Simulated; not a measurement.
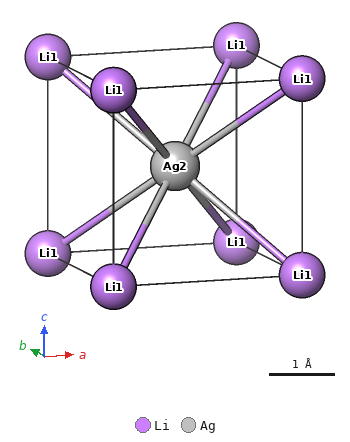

The structure (ball-and-stick view of the cell of the calculation, seen slightly off an axis; atoms are numbered from 1 in the order of the input). Near neighbours in the crystal (not all of them lie inside the picture): Li has 8 Ag at 2.69 Å; Ag has 8 Li at 2.69 Å.

**Single-point calculation, with input and output: LiAg**

System: LiAg (Pm-3m, 2 atoms in the cell).
Method: DFT, PBEsol, all-electron LAPW, scalar-relativistic; levels and slopes on a fine mesh, independent-particle optical spectra, no spin polarisation.

The structure derives from an entry of the Crystallography Open Database. Figures and captions count atoms from 1; the log counts them from 0 in places.

## Output
```
LAPW: plane waves up to 7.297 Å⁻¹, error target 1.0e-3 eV per atom; small_component_spin mean_spin; Li in spheres of 1.137 Å, 3 of its electrons in bands, Dirac shells []; Ag in spheres of 1.554 Å, 19 of its electrons in bands, Dirac shells [] (how accurate: hamiltonian.pseudopotentials.lapw.basis_error, Limitations)
Engine: dft, aarch64-unknown-linux-gnu
Pseudopotentials: kind: all_electron
Pseudopotential: Li, LAPW, valence charge 3, lapw/all_electron/scalar/gaussian/Li, Koelling and Harmon's equation, gaussian nucleus
Pseudopotential: Ag, LAPW, valence charge 19, lapw/all_electron/scalar/gaussian/Ag, Koelling and Harmon's equation, gaussian nucleus
Functional definition: PBEsol
  exchange = pbesol_x
  correlation = pbesol_c
Crystal: 2 atoms, lattice volume = 30.003 Å³
Basis set: ecut = 202.87022516519266 eV, 203 PW (Γ), exchange–correlation at level 2
Bands: 15, of which v1, the nominal top of the filled ones, is band 11 counted from 1 (10 counted from 0)
Symmetry: 48 space group operations
Space group: Pm-3m (ITA 221), of the structure as read, at distance tolerance 3.1e-5 Å
k-points: 84 of 1728
Non-local potential: Li, projectors of the file, none
Non-local potential: Ag, projectors of the file, none
Initial density: superposition of atomic densities (chi_scale 0.1, normalization cell, long waves kept (reshape's long-wave potential 0.00 eV rms))
Initial wavefunctions: plane waves of lowest kinetic energy (no species holds an atomic orbital)
Functional: x = pbesol(κ = 0.804, μ = 0.12345679012345678), c = pbesol(β = 0.046)
iter 1 solved again at ethr=1.00e-3 eV; its pass at ethr=1.00e-1 eV (dr2=2.20e-1 eV) is discarded
SCF iter   1: F=—  HF=-144792.116214 eV  |F-HF|=—  |Δ(HF+E_count)|=         —  Δρ=2.34e-2  dr2=2.21e-1  ethr=1.00e-3  ⟨swp⟩=2.4  Hψ=9493  notcnv=0
preconditioner: auto → none  [metal: Δε(μ)=0.047 eV  Ē_g=10.080 eV  σ=0.100 eV  W_gap=0.12  n_scr=6 (ndim 8)  ℏωp=23.5 eV  f_vac=0.000  D(μ)=0.48/eV (n_scr^D=0)  sad-step TF]
iter 2 solved again at ethr=3.02e-5 eV; its pass at ethr=1.00e-3 eV (dr2=6.65e-3 eV) is discarded
SCF iter   2: F=—  HF=-144791.742200 eV  |F-HF|=—  |Δ(HF+E_count)|=   3.74e-1  Δρ=4.82e-3  dr2=6.65e-3  ethr=3.02e-5  ⟨swp⟩=2.0  Hψ=6681  notcnv=0
SCF iter   3: F=—  HF=-144791.397438 eV  |F-HF|=—  |Δ(HF+E_count)|=   3.45e-1  Δρ=2.20e-3  dr2=1.74e-3  ethr=3.02e-5  ⟨swp⟩=3.0  Hψ=4271  notcnv=0
SCF iter   4: F=—  HF=-144791.392835 eV  |F-HF|=—  |Δ(HF+E_count)|=   4.60e-3  Δρ=9.35e-4  dr2=2.89e-4  ethr=7.92e-6  ⟨swp⟩=2.0  Hψ=3469  notcnv=0
SCF iter   5: F=—  HF=-144791.392413 eV  |F-HF|=—  |Δ(HF+E_count)|=   4.21e-4  Δρ=1.65e-4  dr2=1.28e-5  ethr=1.31e-6  ⟨swp⟩=2.3  Hψ=3500  notcnv=0
SCF iter   6: F=—  HF=-144791.392379 eV  |F-HF|=—  |Δ(HF+E_count)|=   3.46e-5  Δρ=5.72e-5  dr2=1.59e-6  ethr=5.81e-8  ⟨swp⟩=2.0  Hψ=3470  notcnv=0
SCF iter   7: F=—  HF=-144791.392375 eV  |F-HF|=—  |Δ(HF+E_count)|=   3.81e-6  Δρ=7.25e-6  dr2=2.56e-8  ethr=7.24e-9  ⟨swp⟩=2.1  Hψ=3474  notcnv=0
SCF iter   8: F=—  HF=-144791.392375 eV  |F-HF|=—  |Δ(HF+E_count)|=   4.47e-8  Δρ=5.05e-7  dr2=1.11e-10  ethr=1.17e-10  ⟨swp⟩=2.2  Hψ=3496  notcnv=0
SCF iter   9: F=-144791.392375 eV  HF=-144791.392375 eV  |F-HF|=5.82e-11  |Δ(HF+E_count)|=  4.37e-10  Δρ=3.86e-8  dr2=6.85e-13  ethr=1.00e-12  ⟨swp⟩=2.6  Hψ=3603  notcnv=0
SCF 1 converged in 9 iterations: F = -144791.392375 eV  dr2 = 6.85e-13
NSCF: frozen V_eff on 165 k-points
the basis was enlarged: its passes take 6.6 MiB over the memory plan, 1 of 1 planned eigensolver slots
NSCF: frozen V_eff on 165 k-points
SCF converged after 9 iterations
Free energy (F): -144791.392375 eV
Harris-Foulkes:  -144791.392375 eV  (|F-HF|=5.82e-11)
Internal energy: -144791.371112 eV  (E = F + TS)
E sigma→0 (E₀):  -144791.381743 eV
Entropy (-TS):   -0.021263 eV (-10.631 meV/atom)
Fermi energy:    11.668416 eV
--- Per-component energies (eV) ---
  E_band       = -403.296606
  E_kinetic    = 151366.146058
  E_xc         = -4046.573951
  E_electrostatic = -292110.943219  (all electrons and nuclei)
  E_smearing   = -0.021263  (= −TS)
  E_closure    = 0.000000  (closes the sum)
  E_atoms      = -144785.742159  (free atoms, spherical and without spin; not in F)
  Σ components = -144791.392375   (vs F -144791.392375, Δ=0.00e0)
  Basis errors (estimates in eV, not in F): energy 1.6e-4 per atom: plane waves 1.2e-4 (8.6e-5 summed), levels above the bands 2.1e-31, relativity 7.0e-9, radial functions 4.6e-5, core shells 5.8e-8; eigenvalues (radial functions only) 5.0e-6; not estimated: angular momenta, meshes, grids; target (lapw.basis_error) 1.0e-3; muffin-tin radii Li 1.137 Å, Ag 1.554 Å
--- Forces (eV/Å), atoms counted from 1 ---
  atom   1  Li     0.00000000     0.00000000     0.00000000
  atom   2  Ag     0.00000000     0.00000000     0.00000000
  max |Σ_I F_I| component: 1.05e-30 eV/Å
--- Stress (GPa, compression-positive) ---
       -0.043915       0.000000      -0.000000
        0.000000      -0.043915       0.000000
       -0.000000       0.000000      -0.043915
  P = ⅓ Tr σ = -0.0439 GPa (-0.439 kbar)
--- Band table (eV; the first three rows and the last of 84) ---
  k-point 0: bands = ["-80.4728", "-43.9458", "-43.9458", "-43.9458", "-33.3779", "5.2966", "6.1432", "6.1432", "7.7050", "7.7050", "7.7050", "18.6783", "18.6783", "18.6783", "23.6260"]
  k-point 1: bands = ["-80.4726", "-43.9482", "-43.9456", "-43.9456", "-33.3774", "5.3921", "6.1560", "6.1983", "7.6617", "7.6617", "7.7087", "17.9466", "18.8450", "18.8450", "23.6079"]
  k-point 2: bands = ["-80.4723", "-43.9549", "-43.9451", "-43.9451", "-33.3760", "5.6174", "6.1912", "6.4170", "7.5464", "7.5464", "7.7186", "16.4435", "19.3307", "19.3307", "23.5554"]
  k-point 83: bands = ["-80.4671", "-43.9755", "-43.9755", "-43.9755", "-33.3591", "6.1381", "6.1381", "6.1381", "8.2457", "8.2457", "16.0921", "16.0921", "16.0921", "18.1747", "18.1747"]
--- Fermi surface from the table of eigenstates, both spin states counted (twice the sheets' area in a run without spin) ---
  How far the three rows differ hints at the mesh's error and does not bound it.
  reading                E - E_F (eV)   area (Å⁻²)  resistivity times mean free path along x, y, z (Ω·m²), under one mean free path over the surface
  by tetrahedra                0.0094       32.853  9.3056e-16  9.3056e-16  9.3056e-16
  by the states' slopes       -0.0389       29.932  1.0214e-15  1.0214e-15  1.0214e-15
  on every second point        0.1060       27.599  1.1077e-15  1.1077e-15  1.1077e-15
```

This output came from the following input.

## Input file
```yaml
crystal:
  lattice:
    - [3.10733689362, 0.0, 0.0]
    - [0.0, 3.10733689362, 0.0]
    - [0.0, 0.0, 3.10733689362]
  atoms:
    - { symbol: Li, position: [0.0, 0.0, 0.0] }
    - { symbol: Ag, position: [0.5, 0.5, 0.5] }
kpoints:
  mp_grid: { grid: [12, 12, 12] }
scf:
  occupations: { method: fermi_dirac, width: 0.1 }
hamiltonian:
  xc: pbesol
  pseudopotentials: { kind: all_electron, lapw: { basis_error: 0.001 } }
output:
  forces: true
  stress: true
  eigenvalues: true
  eigenstates:
    nscf_kmesh: { grid: [16, 16, 16] }
    de_dk: true
    e_range: [-14, 14]
  optics:
    e_range: [0, 25]
    de: 0.2
    sigma: 0.15
    bands: { spectra_wanted_up_to: 25 }
    nscf_kmesh: { grid: [16, 16, 16] }
    drude_damping: 0.2
checkpoint:
  write: ck
  write_wavefunctions: false
```

Launched with:
```bash
dft run input.yaml --threads 1 --pin off --max-ram 3072MiB --backend cpu --events-out ev --progress --plain --runs-dir out
```

## Key numbers

| quantity | value |
| --- | --- |
| outcome | converged |
| space group (tolerance 0.01 Å) | Pm-3m (221) |
| electrons in bands (core shells apart) | 22 |
| free energy | −144791.3924 eV |
| Fermi energy | 11.668 eV |
| pressure | −0.04 GPa |
| largest force (length of the vector) | under 0.001 eV/Å |
| hardware | 1 thread of Arm Neoverse V2, 24 GiB of memory available, shared host |
| wall time | 68 s |
| peak memory | 0.37 GiB |

Warnings of the run: the optical spectrum is taken on partly filled bands.
